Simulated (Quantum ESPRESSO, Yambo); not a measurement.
# Quasiparticle gap of PbS (Galena) in Yambo, part 3 of 3

How does a plane-wave GW calculation on PbS (Galena) run from the first input to the gap?

Quantum ESPRESSO 7.5 and Yambo 5.3.0; PBE and many-body steps on it, plane waves. Known limits of the many-body steps: not at the basis limit; model gap, bands may invert with spin-orbit coupling; no spin-orbit coupling; coarse k mesh.

So far. Step 3 (Bands along the symmetry lines): The gap is 0.368 eV, as in the run before at this level. Step 4 (Empty states on the mesh, 4×4×4 mesh, 132 bands): On this mesh the gap is 0.368 eV.

The database entry behind the starting cell differs from later determinations by our own check (about 0.1 % short), so it need not match the best structure at ambient conditions.

### 6. Screening and self-energy, 4×4×4 mesh, 132 bands, screening to 163.3 eV

G0W0 replaces the xc potential by the self-energy, built once from these orbitals. Only a window of levels is corrected, while the sums run over the empty bands that the input names.

This step: G0W0 on PBE, plane waves, norm-conserving pseudopotentials.

gw1.in

```
HF_and_locXC
gw0
dyson
ppa
em1d
rim_cut
RandQpts= 1000000
RandGvec= 1 RL
EXXRLvcs= 76 Ry
VXCRLvcs= 304 Ry
Chimod= "HARTREE"
% BndsRnXp
 1 | 132 |
%
NGsBlkXp= 12 Ry
% LongDrXp
 1 | 1 | 1 |
%
% GbndRnge
 1 | 132 |
%
DysSolver= "n"
ExtendOut
PPAPntXp= 27.21138 eV
% QPkrange
 3 | 3 | 13 | 16 |
 1 | 1 | 13 | 16 |
%
```

Started as:

```console
> OMP_NUM_THREADS=1 mpirun -n 4 yambo -F gw1.in -J gw1 -C gw1 > gw1.log
```

What it wrote:

```text
 Yambo, version 5.3.0

 [02] CORE Variables Setup
 =========================

  [... cell, symmetries and grids as in the set-up ...]

  [02.05] Energies & Occupations
  ==============================

  [X] === General ===
  [X] Electronic Temperature                        :  0.000000  0.000000 [eV K]
  [X] Bosonic    Temperature                        :  0.000000  0.000000 [eV K]
  [X] Finite Temperature mode                       : no
  [X] El. density                                   :  0.53669E+24 [cm-3]
  [X] Fermi Level                                   :  9.908065 [eV]

  [X] === Gaps and Widths ===
  [X] Conduction Band Min                           :  0.368214 [eV]
  [X] Valence Band Max                              :  0.000000 [eV]
  [X] Filled Bands                                  :  14
  [X] Empty Bands                                   :   15  132
  [X] Direct Gap                                    :  0.368214 [eV]
  [X] Direct Gap localized at k                     :  3
  [X] Indirect Gap                                  :  0.368214 [eV]
  [X] Indirect Gap between kpts                     :  3  3
  [X] Last valence band width                       :  3.438853 [eV]
  [X] 1st conduction band width                     :  4.848504 [eV]

 [03] Transferred momenta grid and indexing
 ==========================================

 IBZ Q-points                                      :   8
 BZ  Q-points                                      :   64

 K/Q-points units:
 rlu = crystal or reduced units; cc = cartesian coordinates; iku = interal k-units

 Q [1]          [rlu]:  0.000000  0.000000  0.000000
 Q [2]          [rlu]:  0.43103E-17  0.43103E-17  0.25000
 Q [3]          [rlu]: -0.86205E-17 -0.86205E-17 -0.50000
 Q [4]          [rlu]:  0.82859E-17  0.25000      0.25000
 Q [5]          [rlu]:  0.91933E-17  0.25000      0.50000
 Q [6]          [rlu]: -0.86205E-17  0.25000     -0.25000
 Q [7]          [rlu]: -0.16572E-16 -0.50000     -0.50000
 Q [8]          [rlu]:  0.250000 -0.500000 -0.250000

 [04] Coloumb potential Random Integration (RIM)
 ===============================================

  [04.01] RIM initialization
  ==========================

  * Diagonal components only detected *

  8 x (sBL volume)        :  0.088068 [a.u.]
  sBZ random points       :  1000000
  Points outside the sBZ  :   7999624
  RL volume               :  0.704546 [a.u.]
  Integrated volume       :  0.704579 [a.u.]

  [04.02] RIM integrals
  =====================

  Gamma point sphere radius             :  0.080703 [a.u.]
  Points outside the sphere             :   799635
  [Int_sBZ(q=0) 1/q^2]*(Vol_sBZ)^(-1/3) =:  7.763403
                                 should be <:  7.795600

  Summary of Coulomb integrals for non-metallic bands |Q|[au] RIM/Bare

  Q [1] 0.100000E-4 0.995870 * Q [2] 0.242726 1.064399
  Q [4] 0.280276 1.062895 * Q [6] 0.396371 1.025542
  Q [5] 0.464786 1.018794 * Q [3] 0.485453 1.016436
  Q [7] 0.560553 1.013461 * Q [8] 0.626717 1.010414

 [05] Dipoles
 ============

  [05.01] Setup: observables and procedures
  =========================================

 [06] Dynamic Dielectric Matrix (PPA)
 ====================================

 [WR./gw1//ndb.pp]---------------------------------------------------------------
  Brillouin Zone Q/K grids (IBZ/BZ)                :    8   64    8   64
  RL vectors                                       :   4909 [WF]
  Coulomb cutoff potential                         : none
  Electronic Temperature                           :  0.000000 [K]
  Bosonic    Temperature                           :  0.000000 [K]
  PPA    diel. fun.  energies                      : Perdew, Burke & Ernzerhof(X)+Perdew, Burke & Ernzerhof(C)
  wavefunctions                                    : Perdew, Burke & Ernzerhof(X)+Perdew, Burke & Ernzerhof(C)
  Global Gauge                                     : length
  X matrix size                                    :  283
  X band range                                     :    1  132
  X e/h energy range                               : -1.000000 -1.000000 [eV]
  X Time ordering                                  : R
  X Hxc Kernel                                     : HARTREE
  X Drude frequency                                :  0.000000  0.000000
  X poles                                          :  100.0000 [o/o]
  RL vectors in the sum                            :   4909
  [r,Vnl] included                                 : yes
  Field direction                                  :  0.577350E-5  0.577350E-5  0.577350E-5
  BZ energy Double Grid                            : no
  BZ energy DbGd points                            : 0
  BZ Q point size factor                           : -1.000000
  X Optical Averaged directions                    : none

 [07] Local Exchange-Correlation + Non-Local Fock
 ================================================

 [VXC] Plane waves :  31283
 [EXS] Plane waves :   3943

 QP @ state[ 1 ] K range:  1  1
 QP @ state[ 1 ] b range:  13  16
 QP @ state[ 2 ] K range:  3  3
 QP @ state[ 2 ] b range:  13  16

 [xc] Functional : Perdew, Burke & Ernzerhof(X)+Perdew, Burke & Ernzerhof(C)
 [xc] LIBXC used to calculate xc functional
  PP Number of Atomic Species                      :  2
  NLCC RL compoments                               :  31283
  PP Number of Atomic Species                      :  2
  NLCC RL compoments                               :  31283

 [xc] E_xc :  -18.16916 [Ha]
      E_xc :  -36.33832 [Ry]

  Local XC kind (lXC) : Perdew, Burke & Ernzerhof(X)+Perdew, Burke & Ernzerhof(C)
  Non-Local XC kind (nlXC) : Hartree-Fock

  Corrections @ K [1] :  [eV]
 <13|nlXC|13> = -15.58539  0.11355E-16 <13|lXC|13> = -12.64450 -0.28323E-15
 <14|nlXC|14> = -15.58543 -0.51694E-17 <14|lXC|14> = -12.64450  0.000000
 <15|nlXC|15> = -7.031867  0.72262E-18 <15|lXC|15> = -12.02605  0.75527E-15
 <16|nlXC|16> = -7.031366 -0.17292E-17 <16|lXC|16> = -12.02605  0.37763E-15

  Corrections @ K [3] :  [eV]
 <13|nlXC|13> = -15.81710 -0.68844E-17 <13|lXC|13> = -13.03233 -0.18882E-15
 <14|nlXC|14> = -15.16526 -0.31092E-17 <14|lXC|14> = -13.95007 -0.18513E-15
 <15|nlXC|15> = -6.678642 -0.60887E-18 <15|lXC|15> = -9.983040 -0.94408E-16
 <16|nlXC|16> = -7.283796  0.44758E-18 <16|lXC|16> = -10.96201 -0.67303E-16

 [08] Dyson equation: Newton solver
 ==================================

  [08.01] G0W0 (W PPA)
  ====================

  [  GW  ] Bands range     :    1  132
  [GW/PPA] G damping       :  0.100000 [eV]

  QP @ state[ 1 ] K range:  1  1
  QP @ state[ 1 ] b range:  13  16
  QP @ state[ 2 ] K range:  3  3
  QP @ state[ 2 ] b range:  13  16

   Sc/G bands                                       :    1  132
   Sc/G damping                                     :  0.100000 ev
   Sc bands terminator                              : no
   Sx RL components                                 :   3943

   QP @ state[ 1 ] K range                          :  1  1
   QP @ state[ 1 ] b range                          :  13  16
   QP @ state[ 2 ] K range                          :  3  3
   QP @ state[ 2 ] b range                          :  13  16
   GF energies kind                                 : Perdew, Burke & Ernzerhof(X)+Perdew, Burke & Ernzerhof(C)
   GF WF`s kind                                     : Perdew, Burke & Ernzerhof(X)+Perdew, Burke & Ernzerhof(C)
   Xs energies kind                                 : Perdew, Burke & Ernzerhof(X)+Perdew, Burke & Ernzerhof(C)
   Xs WF`s kind                                     : Perdew, Burke & Ernzerhof(X)+Perdew, Burke & Ernzerhof(C)

 [11] Game Over & Game summary
```

Numbers from this step:

```
G0W0 gap on the points computed              : 0.5990 eV
starting gap on the mesh                     : 0.3682 eV
k of the valence top                         : 0, 0, -0.5
k of the conduction bottom                   : 0, 0, -0.5
least direct G0W0 gap on the computed points : 0.5990 eV
Z at the valence top                         : 0.7854
Z at the conduction bottom                   : 0.8086
```

The gap on the mesh goes from 0.37 eV to 0.60 eV, a correction of +0.23 eV.

Limits: finite bands, cutoff and mesh; model gap, bands may invert with spin-orbit coupling; no spin-orbit coupling; coarse k mesh. v1 is the top filled band, c1 the lowest empty one. Levels before and after the correction, in eV, zero at the valence-band top of each column:

```csv
,conduction bottom,valence top
Kohn-Sham,0.37,0.00
G0W0,0.60,0.00
```

|  | level | energy (eV) |
| --- | --- | --- |
| Kohn-Sham | (0 0 -0.5) v2 | -1.781 |
| Kohn-Sham | (0 0 -0.5) v1 | 0.000 |
| Kohn-Sham | (0 0 -0.5) c1 | 0.368 |
| Kohn-Sham | (0 0 -0.5) c2 | 1.964 |
| G0W0 | (0 0 -0.5) v2 | -2.018 |
| G0W0 | (0 0 -0.5) v1 | 0.000 |
| G0W0 | (0 0 -0.5) c1 | 0.599 |
| G0W0 | (0 0 -0.5) c2 | 2.382 |

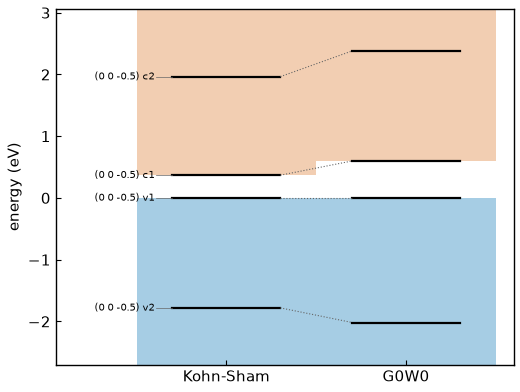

Levels before and after the correction. Shaded: valence and conduction bands.

### 7. Where the time went

Times are wall times on the hardware named with each run, good to a factor of about two.

| step | time | memory (GiB) |
| --- | --- | --- |
| ground state | 5.7 s | 0.27 |
| bands along the symmetry lines | 5 s | 0.23 |
| empty states on the mesh | 8.2 s | 0.38 |

### 8. Summary of results

- PBE gap: 0.37 eV, direct
- G0W0 gap on the mesh: 0.60 eV
- GW settings: 4×4×4 mesh, 132 bands, screening to 163.3 eV, Godby-Needs plasmon pole
- known limits: not at the basis limit; model gap, bands may invert with spin-orbit coupling; no spin-orbit coupling; coarse k mesh

G0W0 moves the gap on the mesh from 0.37 eV to 0.60 eV (+0.23 eV), with Z of 0.79 and 0.81 at the edges. Only 2 of the mesh's irreducible points were corrected, so a valley elsewhere could overtake. The dearest step here is «screening and self-energy». Bands and cutoff are finite, so the gap is not at the basis limit. The miss can reach some tenths of an eV and take either sign; the mesh is an error of its own. In the G0W0 run levels were corrected at 2 k points alone, so a gap called «on the mesh» is the least over those, and an edge elsewhere would be missed. The 4×4×4 mesh is coarse for this cell, which bears on the long-range parts of exchange and screening. Where an edge is built on 6p states of lead, bismuth or thallium, scalar-relativistic gaps usually stand too wide, by a few tenths to over one eV. With atoms this heavy and so narrow a gap, spin-orbit coupling can invert the bands. These scalar-relativistic gaps are then model values, not to be set against experiment, and a spin-orbit change taken from DFT can't simply be added.

[Paths, hosts, dates, memory and timing lines, banners, echoed tables and standing remarks are left out of the program output.]

[Logs are printed without paths, hosts, clocks, repeated set-up lines and the standing remarks that a program may print on its own settings, such as how far it seeks lower states.]

[Runs of the session that timed out or met a known fault of the program may be left out.]

[Hosts, paths, dates, database ids (printed as entryN), source tags and the programs' standing remarks are cut or masked in the printed files.]
